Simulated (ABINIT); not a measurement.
# The band structure of CsH

CsH in the cubic space group Pm3̄m, a = 3.818 Å. The plot shows bands computed with LDA in ABINIT (a plane-wave cutoff of 844 eV). Dots are the computed points. Zero is the top of the valence band.

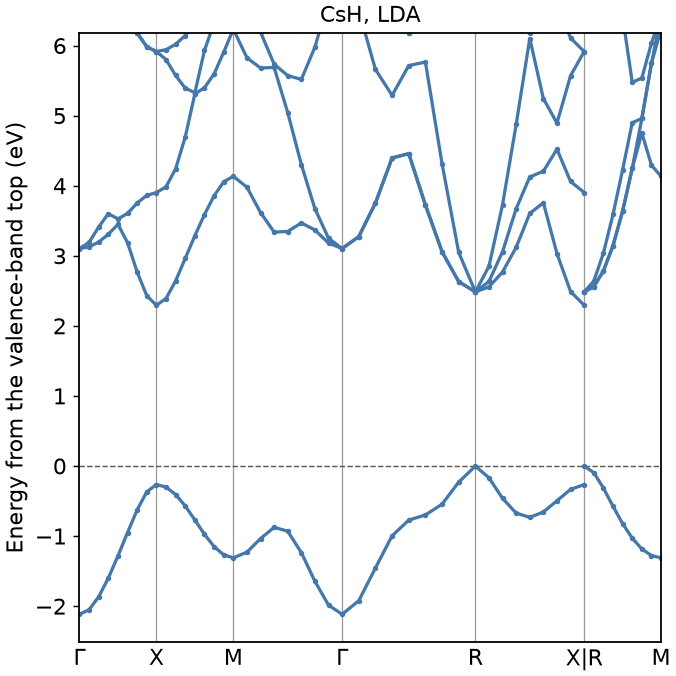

**Where on the path is the highest filled state?** At R.

**Where is the bottom of the conduction band?** At X.

**Is the gap on this path direct, and how large is it?** Indirect, 2.30 eV; the smallest vertical gap is 2.49 eV.

LDA as a rule gives too small a gap, so the measured one is probably larger. The run leaves out spin–orbit coupling, which splits some of these bands by up to a few tenths of an eV. Whether CsH takes this structure at room conditions isn't tested here.

Wall times in the study that this comes from, which may hold more runs than are used here (ABINIT, LDA, CsH, 2 atoms, cutoff 31 Ha), all on 4 MPI ranks of Arm Neoverse N1, shared host:

| run | k-mesh | wall time |
| --- | --- | --- |
| SCF | 6×6×6 | 10 s |
| bands | – | 19 s |

Each time is that of one step. Some steps read the files of earlier runs, which need not all be listed here.
